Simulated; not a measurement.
# Ga2S3: a trial structure relaxed, part 2 of 3

Where does Ga2S3 go from the start given, structure reported for this formula (Cc, No. 9)?

DFT PBE, scalar-relativistic, plane waves, PAW. The steps go on from the part before.

## Step 3: Relaxing cell and atoms

input.yaml

```yaml
crystal:
  lattice:
    - [5.5535, -3.1975, 0.0]
    - [5.5535, 3.1975, 0.0]
    - [-3.63392, 0.0, 6.00742]
  atoms:
    - { symbol: Ga, position: [0.63979, 0.44447, 0.12512] }
    - { symbol: Ga, position: [0.44447, 0.63979, 0.62512] }
    - { symbol: Ga, position: [0.2682, 0.13232, 0.11559] }
    - { symbol: Ga, position: [0.13232, 0.2682, 0.61559] }
    - { symbol: S, position: [0.9089, 0.0811, 0.9838] }
    - { symbol: S, position: [0.0811, 0.9089, 0.4838] }
    - { symbol: S, position: [0.4303, 0.2453, 0.4999] }
    - { symbol: S, position: [0.2453, 0.4303, 0.9999] }
    - { symbol: S, position: [0.5901, 0.7581, 0.0084] }
    - { symbol: S, position: [0.7581, 0.5901, 0.5084] }
basis:
  ecutwfc: 420
kpoints:
  mp_grid: { grid: [6, 6, 6] }
hamiltonian:
  xc: pbe
scf:
  occupations: { method: gaussian, width: 0.02 }
output:
  forces: true
  stress: true
  eigenvalues: true
relax:
  adjacent_minimum: "off"
  f_tol: 0.01
  max_steps: 80
  cell: { stress_tol: 0.05 }
```

Command:

```console
dft run input.yaml --threads 1 --pin off --max-ram 2560MiB --backend cpu --events-out ev --progress --plain --runs-dir out
```

Standard output:

```text
Warning: RAYON_NUM_THREADS=1 ignored (pool sized by the plan → 1); use --threads N
Engine: dft, aarch64-unknown-linux-gnu
Pseudopotentials: kind: paw
Pseudopotential: Ga, paw, valence charge 13, recommended cutoff 420 eV (normal), Ga.paw
Pseudopotential: S, paw, valence charge 6, recommended cutoff 420 eV (normal), S.paw
Functional definition: PBE
  parameter kappa = 0.804
  parameter beta = 0.06672455060314922
  exchange = pbe_x(kappa = kappa, mu = beta*pi^2/3)
  correlation = pbe_c(beta = beta)
Crystal: 10 atoms, lattice volume = 213.351 Å³
Basis set: ecut = 420 eV, 4167 PW (Γ), exchange–correlation on 90×90×96 points (8 copies of the dense FFT grid, shifted against one another)
Bands: 54, of which v1, the nominal top of the filled ones, is band 44 counted from 1 (43 counted from 0)
Symmetry: 2 space group operations
Space group: Cc (ITA 9), of the structure as read, at distance tolerance 6.0e-5 Å
k-points: 68 of 216 (time reversal used)
Non-local potential: Ga, projectors of the file, l = 0: 2, l = 1: 2, l = 2: 3, l = 3: 1
Non-local potential: S, projectors of the file, l = 0: 2, l = 1: 2, l = 2: 2
PAW form: soft (Blöchl's): semilocal exchange-correlation on the pseudo side does not see the compensation charge
PAW one-centre angular grid: Ga, 590 points (default); XC on 64 Gauss nodes
PAW one-centre angular grid: S, 110 points (default); XC on 64 Gauss nodes
Initial density: superposition of atomic densities (neutral atoms: chi_scale 0, normalization atom), corrected by the library's trained network
Initial wavefunctions: pseudopotential atomic-orbital guess
Functional: x = pbe(κ = 0.804, μ = 0.2195149727645171), c = pbe(β = 0.06672455060314922)
SCF iter   1: F=—  HF=-20551.017053 eV  |F-HF|=—  |Δ(HF+E_count)|=         —  Δρ=9.05e-4  dr2=1.33e-3  ethr=1.77e-3  ⟨swp⟩=6.7  Hψ=14588  notcnv=0  defer=5
preconditioner: auto → Resta (q_TF=auto, 2.354 Å⁻¹)  ε∞=3.9  [insulator: Δε(μ)=1.881 eV  Ē_g=13.905 eV  σ=0.020 eV  W_gap=1.00  n_scr=52 (ndim 8)  ℏωp=23.8 eV  f_vac=0.021  D(μ)=0.00/eV (n_scr^D=0)  ε∞_Penn≈3.9]
SCF iter   2: F=—  HF=-20551.017842 eV  |F-HF|=—  |Δ(HF+E_count)|=   7.89e-4  Δρ=5.23e-4  dr2=4.97e-4  ethr=1.51e-6  ⟨swp⟩=2.0  Hψ=7425  notcnv=0  defer=196
SCF iter   3: F=—  HF=-20551.018325 eV  |F-HF|=—  |Δ(HF+E_count)|=   4.83e-4  Δρ=1.75e-4  dr2=6.89e-5  ethr=5.65e-7  ⟨swp⟩=2.0  Hψ=4929  notcnv=0  defer=196
SCF iter   4: F=—  HF=-20551.018300 eV  |F-HF|=—  |Δ(HF+E_count)|=   2.47e-5  Δρ=6.55e-5  dr2=1.07e-5  ethr=7.83e-8  ⟨swp⟩=2.0  Hψ=6114  notcnv=0  defer=196
SCF iter   5: F=—  HF=-20551.018305 eV  |F-HF|=—  |Δ(HF+E_count)|=   4.59e-6  Δρ=3.34e-5  dr2=1.77e-6  ethr=1.22e-8  ⟨swp⟩=2.0  Hψ=6287  notcnv=0  defer=196
SCF iter   6: F=—  HF=-20551.018304 eV  |F-HF|=—  |Δ(HF+E_count)|=   7.59e-7  Δρ=8.60e-6  dr2=1.73e-7  ethr=2.01e-9  ⟨swp⟩=2.0  Hψ=6179  notcnv=0  defer=196
SCF iter   7: F=-20551.018305 eV  HF=-20551.018304 eV  |F-HF|=1.57e-8  |Δ(HF+E_count)|=   2.71e-7  Δρ=2.51e-6  dr2=1.92e-8  ethr=1.14e-10  ⟨swp⟩=9.1  Hψ=15798  notcnv=0
SCF 1 converged in 7 iterations: F = -20551.018305 eV  dr2 = 1.92e-8
relax step   1: F+E_penalty+E_count = -20551.01830450 eV  Δ(F+E_penalty+E_count) = +0.000e0 eV  max|allowed force component| = 2.099e-1 eV/Å  Δτ_max = 0.0000 Å  P = +3.579 GPa  Ω = 213.351 Å³  (7 SCF iters, dr2 threshold 1.00e-7 eV, accepted)
Crystal: 10 atoms, lattice volume = 226.841 Å³
Basis set: ecut = 420 eV, 4415 PW (Γ), exchange–correlation on 90×90×96 points (8 copies of the dense FFT grid, shifted against one another)
Initial density: handed on by an earlier stage of this run
Initial wavefunctions: those handed on with the density
iter 1 solved again at ethr=4.22e-5 eV; its pass at ethr=3.10e-3 eV (dr2=3.72e-2 eV) is discarded
SCF iter   1: F=—  HF=-20551.140787 eV  |F-HF|=—  |Δ(HF+E_count)|=         —  Δρ=4.21e-3  dr2=3.66e-2  ethr=4.22e-5  ⟨swp⟩=3.8  Hψ=20595  notcnv=0
preconditioner: auto → Resta (q_TF=auto, 2.330 Å⁻¹)  ε∞=3.8  [insulator: Δε(μ)=1.682 eV  Ē_g=13.725 eV  σ=0.020 eV  W_gap=1.00  n_scr=58 (ndim 8)  ℏωp=23.1 eV  f_vac=0.049  D(μ)=0.00/eV (n_scr^D=0)  ε∞_Penn≈3.8]
SCF iter   2: F=—  HF=-20551.133570 eV  |F-HF|=—  |Δ(HF+E_count)|=   7.22e-3  Δρ=2.17e-3  dr2=1.01e-2  ethr=4.16e-5  ⟨swp⟩=3.0  Hψ=5661  notcnv=0
SCF iter   3: F=—  HF=-20551.132903 eV  |F-HF|=—  |Δ(HF+E_count)|=   6.67e-4  Δρ=4.57e-4  dr2=6.35e-4  ethr=1.15e-5  ⟨swp⟩=3.0  Hψ=7345  notcnv=0
SCF iter   4: F=—  HF=-20551.132841 eV  |F-HF|=—  |Δ(HF+E_count)|=   6.27e-5  Δρ=2.76e-4  dr2=1.52e-4  ethr=7.22e-7  ⟨swp⟩=2.0  Hψ=6551  notcnv=0
SCF iter   5: F=—  HF=-20551.132951 eV  |F-HF|=—  |Δ(HF+E_count)|=   1.10e-4  Δρ=7.21e-5  dr2=1.68e-5  ethr=1.72e-7  ⟨swp⟩=2.0  Hψ=6664  notcnv=0
SCF iter   6: F=—  HF=-20551.132978 eV  |F-HF|=—  |Δ(HF+E_count)|=   2.72e-5  Δρ=2.43e-5  dr2=1.93e-6  ethr=1.90e-8  ⟨swp⟩=2.0  Hψ=5304  notcnv=0
SCF iter   7: F=-20551.132982 eV  HF=-20551.132982 eV  |F-HF|=3.76e-7  |Δ(HF+E_count)|=   3.70e-6  Δρ=6.90e-6  dr2=1.46e-7  ethr=1.14e-9  ⟨swp⟩=6.2  Hψ=16408  notcnv=0
SCF 2 converged in 7 iterations: F = -20551.132982 eV  dr2 = 1.46e-7
relax step   2: F+E_penalty+E_count = -20551.13298195 eV  Δ(F+E_penalty+E_count) = -1.147e-1 eV  max|allowed force component| = 1.486e-1 eV/Å  Δτ_max = 0.0616 Å  P = +0.713 GPa  Ω = 226.841 Å³  energy of the carried Pulay correction = -2.518e-3 eV  (7 SCF iters, dr2 threshold 1.00e-6 eV, accepted)
Crystal: 10 atoms, lattice volume = 228.068 Å³
Basis set: ecut = 420 eV, 4431 PW (Γ), exchange–correlation on 90×90×96 points (8 copies of the dense FFT grid, shifted against one another)
iter 1 solved again at ethr=3.45e-6 eV; its pass at ethr=3.10e-3 eV (dr2=3.03e-3 eV) is discarded
SCF iter   1: F=—  HF=-20551.145637 eV  |F-HF|=—  |Δ(HF+E_count)|=         —  Δρ=1.70e-3  dr2=3.17e-3  ethr=3.45e-6  ⟨swp⟩=3.1  Hψ=17842  notcnv=0
preconditioner: auto → Resta (q_TF=auto, 2.328 Å⁻¹)  ε∞=3.8  [insulator: Δε(μ)=1.649 eV  Ē_g=13.720 eV  σ=0.020 eV  W_gap=1.00  n_scr=58 (ndim 8)  ℏωp=23.1 eV  f_vac=0.038  D(μ)=0.00/eV (n_scr^D=0)  ε∞_Penn≈3.8]
SCF iter   2: F=—  HF=-20551.145117 eV  |F-HF|=—  |Δ(HF+E_count)|=   5.19e-4  Δρ=8.85e-4  dr2=8.94e-4  ethr=3.45e-6  ⟨swp⟩=1.1  Hψ=3677  notcnv=0
SCF iter   3: F=—  HF=-20551.144982 eV  |F-HF|=—  |Δ(HF+E_count)|=   1.35e-4  Δρ=1.05e-4  dr2=4.47e-5  ethr=1.02e-6  ⟨swp⟩=2.1  Hψ=6678  notcnv=0
SCF iter   4: F=—  HF=-20551.144983 eV  |F-HF|=—  |Δ(HF+E_count)|=   9.61e-7  Δρ=4.67e-5  dr2=5.26e-6  ethr=5.08e-8  ⟨swp⟩=2.0  Hψ=6664  notcnv=0
SCF iter   5: F=—  HF=-20551.144985 eV  |F-HF|=—  |Δ(HF+E_count)|=   2.34e-6  Δρ=2.29e-5  dr2=1.21e-6  ethr=1.14e-9  ⟨swp⟩=8.0  Hψ=19592  notcnv=0
SCF iter   6: F=-20551.144985 eV  HF=-20551.144985 eV  |F-HF|=2.39e-7  |Δ(HF+E_count)|=   7.69e-8  Δρ=8.36e-6  dr2=1.98e-7  ethr=1.14e-9  ⟨swp⟩=6.0  Hψ=16118  notcnv=0
SCF 3 converged in 6 iterations: F = -20551.144985 eV  dr2 = 1.98e-7
relax step   3: F+E_penalty+E_count = -20551.14498526 eV  Δ(F+E_penalty+E_count) = -1.200e-2 eV  max|allowed force component| = 2.654e-2 eV/Å  Δτ_max = 0.0265 Å  P = +0.065 GPa  Ω = 228.068 Å³  energy of the carried Pulay correction = -2.740e-3 eV  (6 SCF iters, dr2 threshold 1.00e-6 eV, accepted)
[... 11 lines left out ...]
relax step   4: F+E_penalty+E_count = -20551.14574350 eV  Δ(F+E_penalty+E_count) = -7.582e-4 eV  max|allowed force component| = 1.616e-2 eV/Å  Δτ_max = 0.0089 Å  P = -0.023 GPa  Ω = 228.282 Å³  energy of the carried Pulay correction = -2.778e-3 eV  (6 SCF iters, dr2 threshold 4.40e-8 eV, accepted)
[... 12 lines left out ...]
relax step   5: F+E_penalty+E_count = -20551.14641083 eV  Δ(F+E_penalty+E_count) = -6.673e-4 eV  max|allowed force component| = 1.806e-2 eV/Å  Δτ_max = 0.0414 Å  P = +0.050 GPa  Ω = 228.585 Å³  energy of the carried Pulay correction = -2.833e-3 eV  (7 SCF iters, dr2 threshold 1.63e-8 eV, accepted)
[... 10 lines left out ...]
relax step   6: F+E_penalty+E_count = -20551.14664866 eV  Δ(F+E_penalty+E_count) = -2.378e-4 eV  max|allowed force component| = 5.517e-3 eV/Å  Δτ_max = 0.0076 Å  P = -0.006 GPa  Ω = 228.569 Å³  energy of the carried Pulay correction = -2.830e-3 eV  (6 SCF iters, dr2 threshold 2.04e-8 eV, accepted)
Initial wavefunctions: pseudopotential atomic-orbital guess (no wavefunctions were taken with the density)
iter 1 solved again at ethr=3.44e-7 eV; its pass at ethr=3.10e-3 eV (dr2=3.03e-4 eV) is discarded
SCF iter   1: F=—  HF=-20551.129349 eV  |F-HF|=—  |Δ(HF+E_count)|=         —  Δρ=5.93e-4  dr2=2.32e-5  ethr=3.44e-7  ⟨swp⟩=3.0  Hψ=23648  notcnv=0
preconditioner: auto → Resta (q_TF=auto, 2.327 Å⁻¹)  ε∞=3.8  [insulator: Δε(μ)=1.680 eV  Ē_g=13.717 eV  σ=0.020 eV  W_gap=1.00  n_scr=58 (ndim 8)  ℏωp=23.0 eV  f_vac=0.038  D(μ)=0.00/eV (n_scr^D=0)  ε∞_Penn≈3.8]
SCF iter   2: F=—  HF=-20551.144368 eV  |F-HF|=—  |Δ(HF+E_count)|=   1.50e-2  Δρ=3.02e-4  dr2=7.49e-6  ethr=2.63e-8  ⟨swp⟩=2.0  Hψ=6714  notcnv=0
SCF iter   3: F=—  HF=-20551.149286 eV  |F-HF|=—  |Δ(HF+E_count)|=   4.92e-3  Δρ=6.60e-5  dr2=4.45e-7  ethr=8.51e-9  ⟨swp⟩=2.0  Hψ=6485  notcnv=0
SCF iter   4: F=—  HF=-20551.149534 eV  |F-HF|=—  |Δ(HF+E_count)|=   2.49e-4  Δρ=6.31e-6  dr2=6.54e-8  ethr=5.05e-10  ⟨swp⟩=2.0  Hψ=6664  notcnv=0
SCF iter   5: F=—  HF=-20551.149534 eV  |F-HF|=—  |Δ(HF+E_count)|=   4.04e-8  Δρ=2.19e-6  dr2=1.46e-8  ethr=7.43e-11  ⟨swp⟩=2.0  Hψ=6646  notcnv=0
SCF iter   6: F=—  HF=-20551.149534 eV  |F-HF|=—  |Δ(HF+E_count)|=   4.65e-8  Δρ=1.19e-6  dr2=3.60e-9  ethr=1.66e-11  ⟨swp⟩=2.0  Hψ=5080  notcnv=0
SCF iter   7: F=—  HF=-20551.149534 eV  |F-HF|=—  |Δ(HF+E_count)|=   4.20e-8  Δρ=2.62e-7  dr2=2.60e-10  ethr=4.09e-12  ⟨swp⟩=2.0  Hψ=5304  notcnv=0
SCF iter   8: F=-20551.149534 eV  HF=-20551.149534 eV  |F-HF|=8.73e-11  |Δ(HF+E_count)|=  8.08e-10  Δρ=7.76e-8  dr2=1.46e-11  ethr=1.00e-12  ⟨swp⟩=4.0  Hψ=11695  notcnv=0
SCF 7 converged in 8 iterations: F = -20551.149534 eV  dr2 = 1.46e-11
relax step   7: F+E_penalty+E_count = -20551.14953444 eV  Δ(F+E_penalty+E_count) = -2.886e-3 eV  max|allowed force component| = 5.593e-3 eV/Å  Δτ_max = 0.0000 Å  P = -0.005 GPa  Ω = 228.569 Å³  stress off target by 2.08e-2 GPa  SCF on the basis re-selected at this cell (its energy is not comparable with the rows above)  (8 SCF iters)
basis re-selected at this cell: Δ(F+E_penalty+E_count) = -2.886e-3 eV, ΔP = +0.001 GPa vs the last step (what re-selecting the basis moved, of the pressure what is left beyond the Pulay correction that the steps carried, after the strain that the cell walked since its last selection, with what the two solves' SCF thresholds leave and, on support functions, any second-order correction that the steps lacked; it is no measure of the basis error at this ecutwfc). This SCF's stress stands 2.08e-2 GPa from its target on what of the cell is left free (relax.cell.stress_tol is 5.00e-2 GPa) and its largest allowed force component is 5.59e-3 eV/Å (relax.f_tol is 1.00e-2 eV/Å): within both
SCF converged after 8 iterations
Free energy (F): -20551.149534 eV
Harris-Foulkes:  -20551.149534 eV  (|F-HF|=8.73e-11)
Internal energy: -20551.149534 eV  (E = F + TS)
E sigma→0 (E₀):  -20551.149534 eV
Fermi energy:    5.743688 eV
--- Per-component energies (eV) ---
  E_band       = -411.066372
  E_kinetic    = 1097.418159
  E_local      = -10364.901669  (includes V_loc(G=0)·N_el)
  E_nonlocal   = 1879.437905
  E_hartree    = 4710.048659
  E_xc         = -853.744208
  E_vxc        = -749.826587  (∫ρ·V_xc dr)
  E_paw        = -11568.162273  (= ΣΔE_a)
  E_vpaw       = -1693.291113  (= ΣTr[D̂ρ^β])
  E_aug_tail   = -0.000446  (compensation charges beyond the density's cutoff)
  E_ewald      = -5451.245660
  E_smearing   = -0.000000  (= −TS)
  E_closure    = 0.000000  (closes the sum)
  Σ components = -20551.149534   (vs F -20551.149534, Δ=0.00e0)
--- Forces (eV/Å), atoms counted from 1 ---
  atom   1  Ga    -0.00384448    -0.00291023    -0.00559271
  atom   2  Ga    -0.00384448     0.00291023    -0.00559271
  atom   3  Ga    -0.00121315     0.00547279    -0.00202306
  atom   4  Ga    -0.00121315    -0.00547279    -0.00202306
  atom   5  S      0.00359008     0.00019181     0.00444601
  atom   6  S      0.00359008    -0.00019181     0.00444601
  atom   7  S      0.00121768    -0.00010118     0.00134101
  atom   8  S      0.00121768     0.00010118     0.00134101
  atom   9  S      0.00024954    -0.00079003     0.00182900
  atom  10  S      0.00024954     0.00079003     0.00182900
  max |Σ_I F_I| component: 6.71e-7 eV/Å
--- Stress (GPa, compression-positive) ---
       -0.017615      -0.000000      -0.007887
       -0.000000       0.004755      -0.000000
       -0.007887      -0.000000      -0.001441
  P = ⅓ Tr σ = -0.0048 GPa (-0.048 kbar)
--- Band table (eV; the first three rows and the last of 68) ---
  k-point 0: bands = ["-9.9841", "-9.9598", "-9.9575", "-9.9316", "-9.8823", "-9.7492", "-9.7446", "-9.7379", "-9.7243", "-9.7233", "-9.7046", "-9.6908", "-9.6665", "-9.6571", "-9.6480", "-9.6479", "-9.6433", "-9.6399", "-9.6368", "-9.6310", "-8.8739", "-7.2758", "-7.1186", "-7.1146", "-6.5139", "-6.4219", "-2.0263", "-1.9212", "-1.6676", "0.7177", "0.8984", "0.9345", "1.4739", "1.6763", "1.6822", "2.3023", "2.5127", "2.9429", "3.3647", "3.6284", "3.8725", "4.1968", "4.3942", "4.9046", "6.5827", "7.2274", "7.8424", "8.2088", "9.3111", "9.7518", "10.0842", "10.3796", "10.4742", "10.6545"]
  k-point 1: bands = ["-9.9798", "-9.9612", "-9.9576", "-9.9329", "-9.8788", "-9.7626", "-9.7485", "-9.7373", "-9.7263", "-9.7247", "-9.7029", "-9.6914", "-9.6666", "-9.6585", "-9.6476", "-9.6476", "-9.6419", "-9.6402", "-9.6372", "-9.6303", "-8.7858", "-7.4309", "-7.1211", "-7.1182", "-6.4910", "-6.4241", "-1.9703", "-1.8814", "-1.4161", "0.5948", "0.9409", "1.1585", "1.1652", "1.6956", "1.9011", "1.9517", "2.3868", "2.9126", "3.3604", "3.6173", "3.8797", "4.0487", "4.3581", "4.7206", "7.0100", "7.2708", "8.0268", "8.3006", "8.8331", "10.0396", "10.2765", "10.3026", "10.5756", "10.9049"]
  k-point 2: bands = ["-9.9710", "-9.9641", "-9.9553", "-9.9374", "-9.8664", "-9.8027", "-9.7462", "-9.7373", "-9.7297", "-9.7267", "-9.6994", "-9.6931", "-9.6662", "-9.6616", "-9.6463", "-9.6462", "-9.6415", "-9.6413", "-9.6354", "-9.6299", "-8.5438", "-7.7882", "-7.1261", "-7.1250", "-6.4587", "-6.4299", "-1.8419", "-1.7892", "-0.7725", "0.5232", "0.7055", "0.8399", "1.4306", "1.6573", "1.6790", "2.0328", "2.4140", "2.4669", "3.2201", "3.6054", "3.7857", "3.8670", "4.2942", "4.5139", "7.4806", "7.6106", "8.4967", "8.5138", "8.7269", "9.5717", "10.0654", "10.5942", "10.5992", "10.8755"]
  k-point 67: bands = ["-9.9736", "-9.9736", "-9.9297", "-9.9297", "-9.8644", "-9.8644", "-9.7310", "-9.7310", "-9.7207", "-9.7207", "-9.7013", "-9.7013", "-9.6660", "-9.6660", "-9.6513", "-9.6513", "-9.6382", "-9.6382", "-9.6308", "-9.6308", "-8.0729", "-8.0729", "-7.2202", "-7.2202", "-6.5282", "-6.5282", "-1.7489", "-1.7489", "-0.3822", "-0.3822", "0.8986", "0.8986", "1.8466", "1.8466", "2.1797", "2.1797", "2.7494", "2.7494", "3.2310", "3.2310", "3.5541", "3.5541", "4.3933", "4.3933", "7.4161", "7.4161", "8.1067", "8.1067", "9.0143", "9.0143", "9.7102", "9.7102", "10.1372", "10.1372"]
--- Relaxed structure (6 steps of the walk, 6 accepted, 1 SCFs on fresh bases) ---
  F+E_penalty+E_count = -20551.14953444 eV   max|allowed force component| = 5.593e-3 eV/Å   (the final SCF, on the basis selected at the relaxed cell)
  cell:  # Å, volume = 228.5687 Å³
    - [5.719615674305937, -3.274451193737647, 0.029035284440066398]
    - [5.719615674305937, 3.274451193737647, 0.02903528444006642]
    - [-3.7112089029842243, 1.6846451358583067e-17, 6.08328967206103]
  atoms:
    - { symbol: Ga, position: [0.6390330452378271, 0.4435448963790333, 0.1268097290387872] }
    - { symbol: Ga, position: [0.4435448963790332, 0.6390330452378269, 0.6268097290387873] }
    - { symbol: Ga, position: [0.265540124054969, 0.13581451212384935, 0.11657755073841561] }
    - { symbol: Ga, position: [0.1358145121238493, 0.26554012405496896, 0.6165775507384155] }
    - { symbol: S, position: [0.9082368188721615, 0.0918565155214871, 0.9791907544713624] }
    - { symbol: S, position: [0.09185651552148708, 0.9082368188721615, 0.47919075447136233] }
    - { symbol: S, position: [0.42365950097644783, 0.2519789935724513, 0.49996556683858734] }
    - { symbol: S, position: [0.25197899357245135, 0.4236595009764479, 0.9999655668385874] }
    - { symbol: S, position: [0.5805961953404982, 0.758319397921276, 0.010266398912847505] }
    - { symbol: S, position: [0.7583193979212759, 0.5805961953404981, 0.5102663989128474] }
```

It took 8.5 min on 1 thread of Arm Neoverse V2, shared host; peak memory 0.86 GiB.

Step by step:

```csv
step,energy from step 1 (eV/cell),largest force component (eV/Å),pressure (GPa),volume (Å³)
1,0.0000,0.2099,3.58,213.35
2,-0.1147,0.1486,0.71,226.84
3,-0.1267,0.0265,0.06,228.07
4,-0.1274,0.0162,-0.02,228.28
5,-0.1281,0.0181,0.05,228.59
6,-0.1283,0.0055,-0.01,228.57
7,-0.1312,0.0056,0.00,228.57
```

Step 1 is the start. Step 7 repeats the geometry before it on a plane-wave basis chosen anew for that cell, so its energy need not be comparable with the rows above.

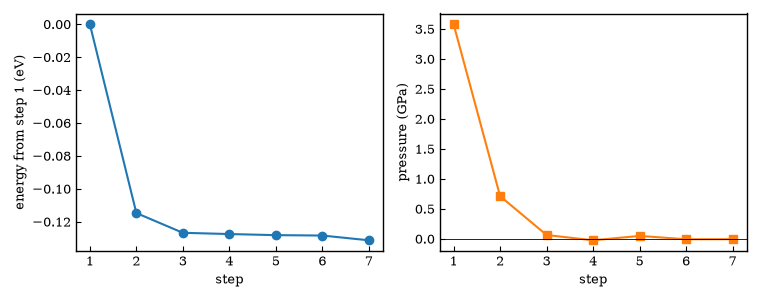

Energy and pressure along the relaxation.

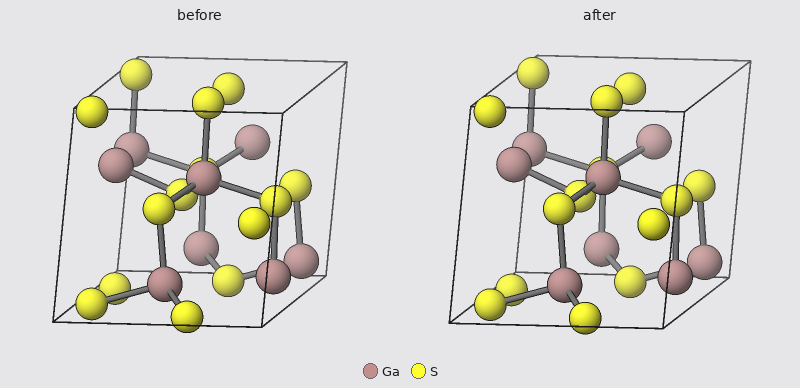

Before and after, at one scale.

Lengths and angles in the start's conventional setting:

|  | before | after | change |
| --- | --- | --- | --- |
| a (Å) | 11.107 | 11.439 | +3.0 % |
| b (Å) | 6.395 | 6.549 | +2.4 % |
| c (Å) | 7.021 | 7.126 | +1.5 % |
| β (°) | 121.17 | 121.10 | -0.1 % |
| volume (Å³/atom) | 21.34 | 22.86 | +7.1 % |
| shortest distance (Å) | 2.193 | 2.225 | +1.4 % |
| space group (0.01 Å) | Cc | Cc | same |

Forces and stress were held to the start's 2 operations: a distortion of lower symmetry was not tested.

## Step 4: A further run, with the input changed

input.yaml

```yaml
crystal:
  lattice:
    - [5.7196156743, -3.2744511937, 0.0290352844]
    - [5.7196156743, 3.2744511937, 0.0290352844]
    - [-3.711208903, 0.0, 6.0832896721]
  atoms:
    - { symbol: Ga, position: [0.6390330452, 0.4435448964, 0.126809729] }
    - { symbol: Ga, position: [0.4435448964, 0.6390330452, 0.626809729] }
    - { symbol: Ga, position: [0.2655401241, 0.1358145121, 0.1165775507] }
    - { symbol: Ga, position: [0.1358145121, 0.2655401241, 0.6165775507] }
    - { symbol: S, position: [0.9082368189, 0.0918565155, 0.9791907545] }
    - { symbol: S, position: [0.0918565155, 0.9082368189, 0.4791907545] }
    - { symbol: S, position: [0.423659501, 0.2519789936, 0.4999655668] }
    - { symbol: S, position: [0.2519789936, 0.423659501, 0.9999655668] }
    - { symbol: S, position: [0.5805961953, 0.7583193979, 0.0102663989] }
    - { symbol: S, position: [0.7583193979, 0.5805961953, 0.5102663989] }
basis:
  ecutwfc: 420
kpoints:
  mp_grid: { grid: [6, 6, 6] }
hamiltonian:
  xc: pbe
scf:
  max_iter: 100
output:
  forces: true
  eigenvalues: true
  stress: true
```

Command:

```console
dft run input.yaml --threads 1 --pin off --max-ram 2560MiB --backend cpu --events-out ev --progress --plain --runs-dir out
```

Standard output:

```text
Error: YAML parse error: `scf.occupations.method` is required: fixed only where the cell keeps a band gap throughout the run, explicit beside scf.occupations.values (under evaluate: without them), else a smearing such as fermi_dirac (scf.occupations.width is optional; its entry in the input reference gives the default)
```

Run time: 0.02 s. Hardware: 1 thread of Arm Neoverse V2, shared host; peak memory 0.022 GiB.

## Step 5: Diagnosis

Nothing was computed: the input was turned down at the start. The line that matters: «`scf.occupations.method` is required: fixed only where the cell keeps a band gap throughout the run, explicit beside scf.occupations.values (under evaluate: without them) ...»

The suspect setting: scf.occupations.method is missing; scf.occupations.width is missing. A required setting is missing, and the program won't guess it.

The cure: set scf.occupations.method to gaussian and scf.occupations.width to 0.02.

(Part 2 of 3 ends here.)
